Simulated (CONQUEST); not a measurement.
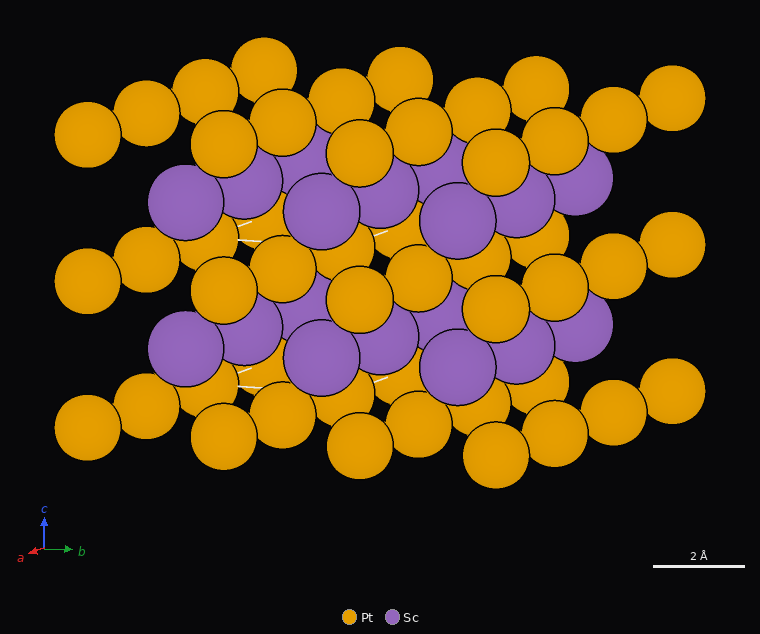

Figure 1. The structure (spheres-only view of the cell of the calculation, repeated 3 × 3 × 2, seen slightly off an axis).

Run report: ScPt, band-structure run

- system: ScPt (P1, 2 atoms in the cell)
- method: Kohn-Sham DFT of a periodic cell, PBEsol, PseudoDojo NC PBEsol, no spin polarisation (CONQUEST 1.3)

The structure derives from an entry of the Crystallography Open Database. It belongs to a series of runs on one base structure; here: atoms moved at random by about 0.05 A.

The input
```
IO.Title ScPt
IO.Coordinates coords.dat
IO.FractionalAtomicCoords F
IO.Iprint 2
IO.Iprint_init 1
General.NumberOfSpecies 2
General.PseudopotentialType hamann
General.DistanceUnits A
AtomMove.TypeOfRun static
AtomMove.FullStress T
Grid.GridCutoff 150
DM.SolutionMethod diagon
Diag.MPMesh F
Diag.kT 0.00367493
minE.SCTolerance 1e-6
Diag.SmearingType 1
Diag.MPOrder 2
SC.MaxIters 100
minE.SelfConsistent F
General.LoadRho T
Diag.KspaceLines T
Diag.NumKptLines 6
Diag.NumKpts 10
IO.writeDOS T
%block ChemicalSpeciesLabel
1 195.080 Pt
2 44.960 Sc
%endblock
%block Diag.KpointLines
0.000000 0.000000 0.000000
0.000000 0.500000 0.000000
0.000000 0.500000 0.000000
0.500000 0.500000 0.000000
0.500000 0.500000 0.000000
0.000000 0.000000 0.000000
0.000000 0.000000 0.000000
0.500000 0.500000 0.500000
0.500000 0.500000 0.500000
0.000000 0.500000 0.000000
0.500000 0.500000 0.000000
0.500000 0.500000 0.500000
%endblock
```

Launch command:
```bash
Conquest (self-consistent run, then this one in the same folder)
```

Log
```
Simulation cell dimensions:     3.2700 A  x     3.2700 A  x     3.2700 A

      Atomic coordinates (A )
         Atom         X         Y         Z  Species
            1    0.0912    6.1428    6.1677        1
            2    3.1013    3.0421    3.0524        2
    Using
        This calculation includes non-local pseudopotentials,
         with a maximum core radius of      8.11966410

    Job title: ScPt
    Job to be run: static calculation

    Ground state search:
      Support functions represented with PAO basis
      1:1 PAO to SF mapping
      Non-spin-polarised electrons
      Solving for the K matrix using diagonalisation
      Using order  2 Methfessel-Paxton smearing

    Integration grid size:     36 x   36 x   36

    Integration grid spacing:  0.091 A  x 0.091 A  x 0.091 A

    Number of species:  2
    --------------------------------------------------------
    |   #  mass (au)  Charge (e)  SF Rad (A )  NSF  Label  |
    --------------------------------------------------------
    |   1    195.080      18.000        3.906   13  Pt     |
    |   2     44.960      11.000        4.451   13  Sc     |
    --------------------------------------------------------

    LibXC version:  6. 2. 2
    Using the GGA functional Perdew, Burke & Ernzerhof SOL
    Using the GGA functional Perdew, Burke & Ernzerhof SOL

           radial cut-off to be used is taken to be max PAO cut-off radius for this species:    7.206328

           greatest ang. mom. for making density from PAOs:  2

           radial cut-off to be used is taken to be max PAO cut-off radius for this species:    8.119664

           greatest ang. mom. for making density from PAOs:  2
    Minimum blocs/proc is      729. Maximum blocs/proc is      729
    set_atom_dens: In set_atomic_density, electrons :      29.000000000000
 matrix_size & matrix_size_padH =           26          26

    Screened ion int: energy:    -137.171893668889 Ha

          Harris-Foulkes Energy            :      -178.927554482521742 Ha
          GroundState Energy (kT --> 0)    :      -178.927568486008255 Ha
          Free Energy (E-TS)               :      -178.927573153837102 Ha
          DFT Total Energy                 :      -178.511093975810041 Ha
          Total number of electrons        :        29.000025861312402
      | Number of electrons      =        29.000026
      |* band energy as 2Tr[K.H] =       -36.538071190384656 Ha
      |  screened ion-ion energy =      -137.171893668889425 Ha
      |  Ha correction           =         1.206643137876108 Ha
      |  XC correction           =        -6.424232761123761 Ha
      | GS Energy with kT -> 0   =      -178.927568486008255 Ha
      | Free Energy as E-TS      =      -178.927573153837102 Ha
      |* Harris-Foulkes energy   =      -178.927554482521742 Ha
      |* DFT total energy        =      -178.511093975810041 Ha
      |  estimated accuracy      =        -0.416460506711701 Ha
    get_E_and_F: Change in energy during last step of electronic optimisation:  0.00000E+00

    BIBLIOGRAPHY: Please consider citing the following references in the conquest.bib file

    CONQUEST:         Bowler2002pt, Miyazaki2004, Nakata2020
    Basis:            Bowler2019
    DM:               Bowler:2006xr
    Pseudopotentials: Hamann2013, Bowler2019
    XC references from LibXC:
```

Key numbers

| quantity | value |
| --- | --- |
| outcome | converged |
| space group (tolerance 0.01 Å) | P1 (1) |
| electrons treated | 29 |
| Fermi energy of the self-consistent step | −5.866 eV |
| gap on the band path | 0.00 eV |
| hardware | 1 thread of AMD EPYC (Zen 5), 24 GiB of memory available, shared host |
| wall time | 3.8 s |
| peak memory | 0.26 GiB |

Remarks

Points of doubt noted for this run: output prints bohr positions as angstrom; small atomic basis. Spin–orbit coupling is left out, which matters for Pt.
